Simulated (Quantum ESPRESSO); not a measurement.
# Collinear magnetic orders of FePt3 (Isoferroplatinum) with Quantum ESPRESSO, part 2 of 3

Wanted: the moments of FePt3 (Isoferroplatinum) and the energy of each order that was tried.

Quantum ESPRESSO 7.5; PBE; plane waves with GBRV 1.5 PBE potentials, no spin-orbit coupling.

So far, absolute magnetization (μB): step 2 (run 1, typed as ferro +) 4.48.

## 3. Run 2, typed as antiferro q=(0,1/2,1/2) +−

The cell is doubled to 8 atoms to hold this order. The wavevector q is in fractions of the reciprocal vectors of the crystal's primitive cell, as the cells of these inputs are built from it; moments change sign between cells as cos(2π q·R).

Contents of pw.in:

```
&CONTROL
  calculation = 'scf'
  prefix = 'pwscf'
  outdir = './tmp'
  pseudo_dir = './pseudo'
  disk_io = 'nowf'
  tprnfor = .true.
  tstress = .true.
/
&SYSTEM
  ibrav = 0
  celldm(1) = 8
  nat = 8
  ntyp = 3
  ecutwfc = 40
  ecutrho = 280
  nbnd = 79
  occupations = 'smearing'
  smearing = 'fd'
  degauss = 0.00367493
  nspin = 2
  starting_magnetization(1) = 0.175
  starting_magnetization(2) = -0.175
  starting_magnetization(3) = 0
/
&ELECTRONS
  conv_thr = 1.6d-08
  electron_maxstep = 150
  mixing_beta = 0.3
/
ATOMIC_SPECIES
Fe1    55.8450 fe_pbe_v1.5.uspp.F.UPF
Fe2    55.8450 fe_pbe_v1.5.uspp.F.UPF
Pt    195.0840 pt_pbe_v1.4.uspp.F.UPF
CELL_PARAMETERS alat
   0.9127377181942    0.0000000000000    0.0000000000000
   0.0000000000000    1.8254754363885    0.0000000000000
   0.0000000000000    0.9127377181942    0.9127377181942
ATOMIC_POSITIONS crystal
Fe1     0.0000000000    0.0000000000    0.0000000000
Fe2     0.0000000000    0.5000000000    0.0000000000
Pt      0.0000000000    0.0000000000    0.5000000000
Pt      0.0000000000    0.5000000000    0.5000000000
Pt      0.5000000000    0.7500000000    0.5000000000
Pt      0.5000000000    0.2500000000    0.5000000000
Pt      0.5000000000    0.2500000000    0.0000000000
Pt      0.5000000000    0.7500000000    0.0000000000
K_POINTS automatic
8 4 8 0 0 0
```

Launch:

```bash
OMP_NUM_THREADS=1 mpirun -n 2 pw.x -nk 2 -in pw.in > pw.out
```

Output:

```text
[banner, memory and clock lines left out]
Program PWSCF v.7.5 starts

     Message from routine setup:
     using ibrav=0 with symmetry is DISCOURAGED, use correct ibrav instead

     bravais-lattice index     =            0
     lattice parameter (alat)  =       8.0000  a.u.
     unit-cell volume          =     778.6422 (a.u.)^3
     number of atoms/cell      =            8
     number of atomic types    =            3
     number of electrons       =       128.00
     number of Kohn-Sham states=           79
     kinetic-energy cutoff     =      40.0000  Ry
     charge density cutoff     =     280.0000  Ry
     scf convergence threshold =      1.6E-08
     mixing beta               =       0.3000
     number of iterations used =            8  plain     mixing
     Exchange-correlation=  SLA  PW   PBX  PBC
                           (   1   4   3   4   0   0   0)

     celldm(1)=   8.000000  celldm(2)=   0.000000  celldm(3)=   0.000000
     celldm(4)=   0.000000  celldm(5)=   0.000000  celldm(6)=   0.000000

     crystal axes: (cart. coord. in units of alat)
               a(1) = (   0.912738   0.000000   0.000000 )
               a(2) = (   0.000000   1.825475   0.000000 )
               a(3) = (   0.000000   0.912738   0.912738 )

     reciprocal axes: (cart. coord. in units 2 pi/alat)
               b(1) = (  1.095605  0.000000  0.000000 )
               b(2) = (  0.000000  0.547802 -0.547802 )
               b(3) = (  0.000000  0.000000  1.095605 )

     PseudoPot. # 1 for Fe read from file:
     fe_pbe_v1.5.uspp.F.UPF
     Pseudo is Ultrasoft + core correction, Zval = 16.0

     PseudoPot. # 2 for Fe read from file:
     fe_pbe_v1.5.uspp.F.UPF
     Pseudo is Ultrasoft + core correction, Zval = 16.0

     PseudoPot. # 3 for Pt read from file:
     pt_pbe_v1.4.uspp.F.UPF
     Pseudo is Ultrasoft + core correction, Zval = 16.0

     atomic species   valence    mass     pseudopotential
     Fe1              16.00    55.84500     Fe( 1.00)
     Fe2              16.00    55.84500     Fe( 1.00)
     Pt               16.00   195.08400     Pt( 1.00)

     Starting magnetic structure
     atomic species   magnetization
     Fe1             0.175
     Fe2            -0.175
     Pt              0.000

     16 Sym. Ops., with inversion, found

   Cartesian axes

     site n.     atom                  positions (alat units)
         1        Fe1    tau(   1) = (   0.0000000   0.0000000   0.0000000  )
         2        Fe2    tau(   2) = (   0.0000000   0.9127377   0.0000000  )
         3        Pt     tau(   3) = (   0.0000000   0.4563689   0.4563689  )
         4        Pt     tau(   4) = (   0.0000000   1.3691066   0.4563689  )
         5        Pt     tau(   5) = (   0.4563689   1.8254754   0.4563689  )
         6        Pt     tau(   6) = (   0.4563689   0.9127377   0.4563689  )
         7        Pt     tau(   7) = (   0.4563689   0.4563689   0.0000000  )
         8        Pt     tau(   8) = (   0.4563689   1.3691066   0.0000000  )

     number of k points=    45  Fermi-Dirac smearing, width (Ry)=  0.0037
                       cart. coord. in units 2pi/alat
        k(    1) = (   0.0000000   0.0000000   0.0000000), wk =   0.0039062
        k(    2) = (   0.0000000   0.0000000   0.1369506), wk =   0.0156250
        k(    3) = (   0.0000000   0.0000000   0.2739012), wk =   0.0156250
        k(    4) = (   0.0000000   0.0000000   0.4108519), wk =   0.0156250
        k(    5) = (   0.0000000   0.0000000  -0.5478025), wk =   0.0039062
        [... 40 further k-points ...]

     Dense  grid:    61719 G-vectors     FFT dimensions: (  40,  80,  60)

     Smooth grid:    26573 G-vectors     FFT dimensions: (  30,  60,  45)

     Check: negative core charge=   -0.000014
     Generating pointlists ...
     new r_m :   0.2662 (alat units)  2.1298 (a.u.) for type    1
     new r_m :   0.2662 (alat units)  2.1298 (a.u.) for type    2
     new r_m :   0.2662 (alat units)  2.1298 (a.u.) for type    3

     Initial potential from superposition of free atoms

     starting charge     122.9999, renormalised to     128.0000

     negative rho (up, down):  5.723E-01 5.723E-01
     Starting wfcs are   98 randomized atomic wfcs

     Self-consistent Calculation

     iteration #  1     ecut=    40.00 Ry     beta= 0.30
     Davidson diagonalization with overlap
     ethr =  1.00E-02,  avg # of iterations =  2.0

     negative rho (up, down):  5.381E-01 5.381E-01

     total energy              =   -1756.18337224 Ry
     estimated scf accuracy    <      28.86382851 Ry

     total magnetization       =    -0.00 Bohr mag/cell
     absolute magnetization    =     1.03 Bohr mag/cell

     iteration #  2     ecut=    40.00 Ry     beta= 0.30
     Davidson diagonalization with overlap
     ethr =  1.00E-02,  avg # of iterations =  3.5

     negative rho (up, down):  5.386E-01 5.386E-01

     total energy              =   -1762.21400585 Ry
     estimated scf accuracy    <      63.84074023 Ry

     total magnetization       =     0.00 Bohr mag/cell
     absolute magnetization    =     0.24 Bohr mag/cell

     [... further iterations left out ...]

     iteration # 19     ecut=    40.00 Ry     beta= 0.30
     Davidson diagonalization with overlap
     ethr =  8.94E-11,  avg # of iterations =  2.0

     negative rho (up, down):  5.211E-01 5.211E-01

     total energy              =   -1764.99371284 Ry
     estimated scf accuracy    <       0.00000002 Ry

     total magnetization       =    -0.00 Bohr mag/cell
     absolute magnetization    =     7.16 Bohr mag/cell

     iteration # 20     ecut=    40.00 Ry     beta= 0.30
     Davidson diagonalization with overlap
     ethr =  1.74E-11,  avg # of iterations =  2.1

     negative rho (up, down):  5.211E-01 5.211E-01

     Magnetic moment per site  (integrated on atomic sphere of radius R)
     atom   1 (R=0.266)  charge= 14.7490  magn=  3.2966
     atom   2 (R=0.266)  charge= 14.7490  magn= -3.2966
     atom   3 (R=0.266)  charge= 13.9778  magn= -0.0000
     atom   4 (R=0.266)  charge= 13.9778  magn= -0.0000
     atom   5 (R=0.266)  charge= 13.9724  magn= -0.0000
     atom   6 (R=0.266)  charge= 13.9724  magn= -0.0000
     atom   7 (R=0.266)  charge= 13.9724  magn= -0.0000
     atom   8 (R=0.266)  charge= 13.9724  magn= -0.0000

     End of self-consistent calculation

     [... lines left out ...]
     the Fermi energy is    21.5509 ev

!    total energy              =   -1764.99371287 Ry
     estimated scf accuracy    <          3.3E-09 Ry
     smearing contrib. (-TS)   =      -0.00374513 Ry
     internal energy E=F+TS    =   -1764.98996773 Ry

     The total energy is F=E-TS. E is the sum of the following terms:
     one-electron contribution =    -368.31185938 Ry
     hartree contribution      =     289.44826550 Ry
     xc contribution           =    -400.18774375 Ry
     ewald contribution        =   -1285.93863010 Ry

     total magnetization       =    -0.00 Bohr mag/cell
     absolute magnetization    =     7.16 Bohr mag/cell

     convergence has been achieved in  20 iterations

     negative rho (up, down):  5.211E-01 5.211E-01

     Forces acting on atoms (cartesian axes, Ry/au):

     atom    1 type  1   force =     0.00000000    0.00000000    0.00000000
     atom    2 type  2   force =     0.00000000    0.00000000    0.00000000
     atom    3 type  3   force =     0.00000000    0.00000000   -0.00000000
     atom    4 type  3   force =     0.00000000    0.00000000   -0.00000000
     atom    5 type  3   force =     0.00000000    0.00000000    0.00000157
     atom    6 type  3   force =     0.00000000    0.00000000   -0.00000157
     atom    7 type  3   force =    -0.00000000    0.00000157    0.00000000
     atom    8 type  3   force =     0.00000000   -0.00000157   -0.00000000

     Total force =     0.000003     Total SCF correction =     0.000012
     SCF correction compared to forces is large: reduce conv_thr to get better values

     Computing stress (Cartesian axis) and pressure

     negative rho (up, down):  5.211E-01 5.211E-01
          total   stress  (Ry/bohr**3)                   (kbar)     P=       67.46
   0.00042990   0.00000000   0.00000000           63.24        0.00        0.00
  -0.00000000   0.00047294   0.00000000           -0.00       69.57        0.00
   0.00000000   0.00000000   0.00047294            0.00        0.00       69.57
```

It took 7.6 min on 2 MPI ranks of Arm Neoverse V2, shared host; peak memory 0.77 GiB; 15 min of CPU time.

Spin moment in the atom's sphere by atom:

```tsv
atom	spin moment in the atom's sphere (μB)
Fe1	3.30
Fe2	-3.30
Pt3	0.00
Pt4	0.00
Pt5	0.00
Pt6	0.00
Pt7	0.00
Pt8	0.00
```

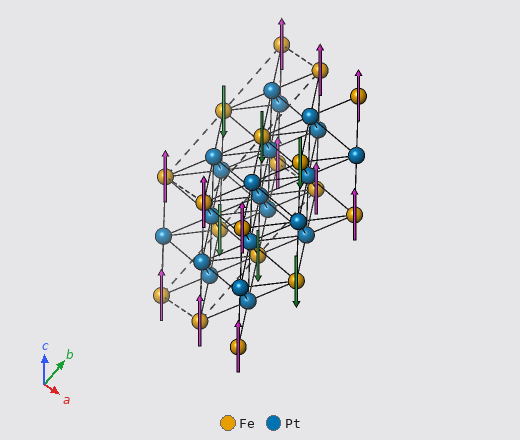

Spin moment in the atom's sphere as arrows, the longest 3.30 μB. Up and down stand for the sign. Arrows give size and sign along the axis of quantisation, drawn up and down the page. The two directions have two colours. 2×1×1 cells are drawn. Some periodic images of atoms are drawn too.

Numbers from this step:

* smearing term TS: 0.05096 eV
* pressure: 6.746 GPa
* magnetization: 0 μB
* absolute magnetization: 7.165 μB
* final state: antiferromagnetic

## 4. Start 3: antiferro q=(0,0,1/2) +−

This order needs a doubled cell of 8 atoms.

Contents of pw.in:

```
&CONTROL
  calculation = 'scf'
  prefix = 'pwscf'
  outdir = './tmp'
  pseudo_dir = './pseudo'
  disk_io = 'nowf'
  tprnfor = .true.
  tstress = .true.
/
&SYSTEM
  ibrav = 0
  celldm(1) = 8
  nat = 8
  ntyp = 3
  ecutwfc = 40
  ecutrho = 280
  nbnd = 79
  occupations = 'smearing'
  smearing = 'fd'
  degauss = 0.00367493
  nspin = 2
  starting_magnetization(1) = 0.175
  starting_magnetization(2) = -0.175
  starting_magnetization(3) = 0
/
&ELECTRONS
  conv_thr = 1.6d-08
  electron_maxstep = 150
  mixing_beta = 0.3
/
ATOMIC_SPECIES
Fe1    55.8450 fe_pbe_v1.5.uspp.F.UPF
Fe2    55.8450 fe_pbe_v1.5.uspp.F.UPF
Pt    195.0840 pt_pbe_v1.4.uspp.F.UPF
CELL_PARAMETERS alat
   0.9127377181942    0.0000000000000    0.0000000000000
   0.0000000000000    0.9127377181942    0.0000000000000
   0.0000000000000    0.0000000000000    1.8254754363885
ATOMIC_POSITIONS crystal
Fe1     0.0000000000    0.0000000000    0.0000000000
Fe2     0.0000000000    0.0000000000    0.5000000000
Pt      0.0000000000    0.5000000000    0.2500000000
Pt      0.0000000000    0.5000000000    0.7500000000
Pt      0.5000000000    0.0000000000    0.2500000000
Pt      0.5000000000    0.0000000000    0.7500000000
Pt      0.5000000000    0.5000000000    0.0000000000
Pt      0.5000000000    0.5000000000    0.5000000000
K_POINTS automatic
8 8 4 0 0 0
```

Output:

```text
     [... lines left out ...]
Program PWSCF v.7.5 starts
     [... lines left out ...]
     number of atoms/cell      =            8
     [... lines left out ...]
     number of electrons       =       128.00
     number of Kohn-Sham states=           79
     kinetic-energy cutoff     =      40.0000  Ry
     charge density cutoff     =     280.0000  Ry
     scf convergence threshold =      1.6E-08
     [... lines left out ...]
     16 Sym. Ops., with inversion, found
     [... lines left out ...]
     number of k points=    45  Fermi-Dirac smearing, width (Ry)=  0.0037
     [... lines left out ...]
     iteration # 20     ecut=    40.00 Ry     beta= 0.30
     [... lines left out ...]
     Magnetic moment per site  (integrated on atomic sphere of radius R)
     atom   1 (R=0.266)  charge= 14.7452  magn=  3.3284
     atom   2 (R=0.266)  charge= 14.7452  magn= -3.3285
     atom   3 (R=0.266)  charge= 13.9734  magn= -0.0000
     atom   4 (R=0.266)  charge= 13.9734  magn= -0.0000
     atom   5 (R=0.266)  charge= 13.9734  magn= -0.0000
     atom   6 (R=0.266)  charge= 13.9734  magn= -0.0000
     atom   7 (R=0.266)  charge= 13.9779  magn=  0.1579
     atom   8 (R=0.266)  charge= 13.9779  magn= -0.1579
     [... lines left out ...]
     the Fermi energy is    21.5481 ev
!    total energy              =   -1764.99101159 Ry
     estimated scf accuracy    <       0.00000002 Ry
     smearing contrib. (-TS)   =      -0.00394656 Ry
     [... lines left out ...]
     total magnetization       =    -0.00 Bohr mag/cell
     absolute magnetization    =     7.42 Bohr mag/cell
     convergence has been achieved in  20 iterations
     [... lines left out ...]
     Total force =     0.000018     Total SCF correction =     0.000202
     [... lines left out ...]
          total   stress  (Ry/bohr**3)                   (kbar)     P=       71.10
     [... lines left out ...]
```

Elapsed: 6.3 min, on 2 MPI ranks; peak memory 0.74 GiB.

Spin moment in the atom's sphere by atom:

```tsv
atom	spin moment in the atom's sphere (μB)
Fe1	3.33
Fe2	-3.33
Pt3	0.00
Pt4	0.00
Pt5	0.00
Pt6	0.00
Pt7	0.16
Pt8	-0.16
```

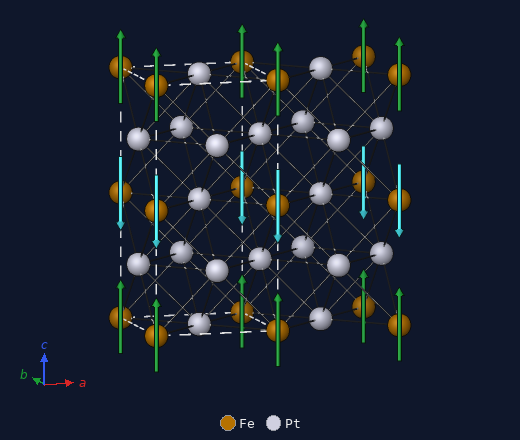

Spin moment in the atom's sphere as arrows, the longest 3.33 μB. Up and down stand for the sign. Arrows give size and sign along the axis of quantisation, drawn up and down the page. The two directions have two colours. 2×1×1 cells are drawn. Some periodic images of atoms are drawn too.

Read from the output:

- smearing term TS: 0.05370 eV
- pressure: 7.110 GPa
- magnetization: 0 μB
- absolute magnetization: 7.416 μB
- final state: antiferromagnetic

## 5. Start 4: antiferro q=(1/2,1/2,1/2) +−

This order needs a doubled cell of 8 atoms.

Contents of pw.in:

```
&CONTROL
  calculation = 'scf'
  prefix = 'pwscf'
  outdir = './tmp'
  pseudo_dir = './pseudo'
  disk_io = 'nowf'
  tprnfor = .true.
  tstress = .true.
/
&SYSTEM
  ibrav = 0
  celldm(1) = 8
  nat = 8
  ntyp = 3
  ecutwfc = 40
  ecutrho = 280
  nbnd = 79
  occupations = 'smearing'
  smearing = 'fd'
  degauss = 0.00367493
  nspin = 2
  starting_magnetization(1) = 0.175
  starting_magnetization(2) = -0.175
  starting_magnetization(3) = 0
/
&ELECTRONS
  conv_thr = 1.6d-08
  electron_maxstep = 150
  mixing_beta = 0.3
/
ATOMIC_SPECIES
Fe1    55.8450 fe_pbe_v1.5.uspp.F.UPF
Fe2    55.8450 fe_pbe_v1.5.uspp.F.UPF
Pt    195.0840 pt_pbe_v1.4.uspp.F.UPF
CELL_PARAMETERS alat
   1.8254754363885    0.0000000000000    0.0000000000000
   0.9127377181942    0.9127377181942    0.0000000000000
   0.9127377181942    0.0000000000000    0.9127377181942
ATOMIC_POSITIONS crystal
Fe1     0.0000000000    0.0000000000    0.0000000000
Fe2     0.5000000000    0.0000000000    0.0000000000
Pt      0.5000000000    0.5000000000    0.5000000000
Pt      0.0000000000    0.5000000000    0.5000000000
Pt      0.0000000000    0.0000000000    0.5000000000
Pt      0.5000000000    0.0000000000    0.5000000000
Pt      0.0000000000    0.5000000000    0.0000000000
Pt      0.5000000000    0.5000000000    0.0000000000
K_POINTS automatic
4 8 8 0 0 0
```

Output:

```text
     [... lines left out ...]
Program PWSCF v.7.5 starts
     [... lines left out ...]
     number of atoms/cell      =            8
     [... lines left out ...]
     number of electrons       =       128.00
     number of Kohn-Sham states=           79
     kinetic-energy cutoff     =      40.0000  Ry
     charge density cutoff     =     280.0000  Ry
     scf convergence threshold =      1.6E-08
     [... lines left out ...]
     48 Sym. Ops., with inversion, found
     [... lines left out ...]
     number of k points=    19  Fermi-Dirac smearing, width (Ry)=  0.0037
     [... lines left out ...]
     iteration # 19     ecut=    40.00 Ry     beta= 0.30
     [... lines left out ...]
     Magnetic moment per site  (integrated on atomic sphere of radius R)
     atom   1 (R=0.266)  charge= 14.7410  magn=  3.3723
     atom   2 (R=0.266)  charge= 14.7410  magn= -3.3723
     atom   3 (R=0.266)  charge= 13.9761  magn=  0.0000
     atom   4 (R=0.266)  charge= 13.9761  magn=  0.0000
     atom   5 (R=0.266)  charge= 13.9761  magn=  0.0000
     atom   6 (R=0.266)  charge= 13.9761  magn=  0.0000
     atom   7 (R=0.266)  charge= 13.9761  magn=  0.0000
     atom   8 (R=0.266)  charge= 13.9761  magn=  0.0000
     [... lines left out ...]
     the Fermi energy is    21.5336 ev
!    total energy              =   -1764.97888112 Ry
     estimated scf accuracy    <          2.5E-09 Ry
     smearing contrib. (-TS)   =      -0.00399858 Ry
     [... lines left out ...]
     total magnetization       =     0.00 Bohr mag/cell
     absolute magnetization    =     7.39 Bohr mag/cell
     convergence has been achieved in  19 iterations
     [... lines left out ...]
     Total force =     0.000000     Total SCF correction =     0.000000
     [... lines left out ...]
          total   stress  (Ry/bohr**3)                   (kbar)     P=       78.50
     [... lines left out ...]
```

Wall time 4.1 min (2 MPI ranks); peak memory 0.57 GiB; 8.2 min of CPU time.

Numbers from this step:

```yaml
smearing_term_ts: 0.05440 eV
pressure: 7.850 GPa
magnetization: 0 μB
absolute_magnetization: 7.386 μB
final_state: antiferromagnetic
largest_moment: 3.372 μB
```

## 6. Run 5, typed as no spin polarisation

Contents of pw.in:

```
&CONTROL
  calculation = 'scf'
  prefix = 'pwscf'
  outdir = './tmp'
  pseudo_dir = './pseudo'
  disk_io = 'nowf'
  tprnfor = .true.
  tstress = .true.
/
&SYSTEM
  ibrav = 0
  celldm(1) = 8
  nat = 4
  ntyp = 2
  ecutwfc = 40
  ecutrho = 280
  nbnd = 42
  occupations = 'smearing'
  smearing = 'fd'
  degauss = 0.00367493
/
&ELECTRONS
  conv_thr = 8d-09
  electron_maxstep = 150
  mixing_beta = 0.3
/
ATOMIC_SPECIES
Fe     55.8450 fe_pbe_v1.5.uspp.F.UPF
Pt    195.0840 pt_pbe_v1.4.uspp.F.UPF
CELL_PARAMETERS alat
   0.9127377181942    0.0000000000000    0.0000000000000
   0.0000000000000    0.9127377181942    0.0000000000000
   0.0000000000000    0.0000000000000    0.9127377181942
ATOMIC_POSITIONS crystal
Fe      0.0000000000    0.0000000000    0.0000000000
Pt      0.0000000000    0.5000000000    0.5000000000
Pt      0.5000000000    0.0000000000    0.5000000000
Pt      0.5000000000    0.5000000000    0.0000000000
K_POINTS automatic
8 8 8 0 0 0
```

Output:

```text
     [... lines left out ...]
Program PWSCF v.7.5 starts
     [... lines left out ...]
     number of atoms/cell      =            4
     [... lines left out ...]
     number of electrons       =        64.00
     number of Kohn-Sham states=           42
     kinetic-energy cutoff     =      40.0000  Ry
     charge density cutoff     =     280.0000  Ry
     scf convergence threshold =      8.0E-09
     [... lines left out ...]
     48 Sym. Ops., with inversion, found
     [... lines left out ...]
     number of k points=    35  Fermi-Dirac smearing, width (Ry)=  0.0037
     [... lines left out ...]
     iteration # 23     ecut=    40.00 Ry     beta= 0.30
     [... lines left out ...]
     the Fermi energy is    21.3739 ev
!    total energy              =    -882.40892725 Ry
     estimated scf accuracy    <          1.6E-09 Ry
     smearing contrib. (-TS)   =      -0.00524736 Ry
     [... lines left out ...]
     convergence has been achieved in  23 iterations
     [... lines left out ...]
     Total force =     0.000000     Total SCF correction =     0.000000
     [... lines left out ...]
          total   stress  (Ry/bohr**3)                   (kbar)     P=      -14.85
     [... lines left out ...]
```

The job ended after 39 s (2 MPI ranks; peak memory 0.26 GiB).

Numbers from this step:

```
smearing term TS : 0.07139 eV
pressure         : -1.485 GPa
final state      : non-magnetic (no spin polarisation)
```

(Part 2 of 3 ends here.)

[Logs and program files are shortened in this print: banners, set-up blocks, solver, clock and traceback lines can be left out without a mark of their own.]

[Logs are printed without paths, hosts, clocks, repeated set-up lines and the standing remarks that a program may print on its own settings, such as how far it seeks lower states.]

[Hosts, paths, dates, database ids (printed as entryN), source tags and the programs' standing remarks are cut or masked in the printed files.]

[Where a cell is said to come from a database of computed structures, the database is the Materials Project.]
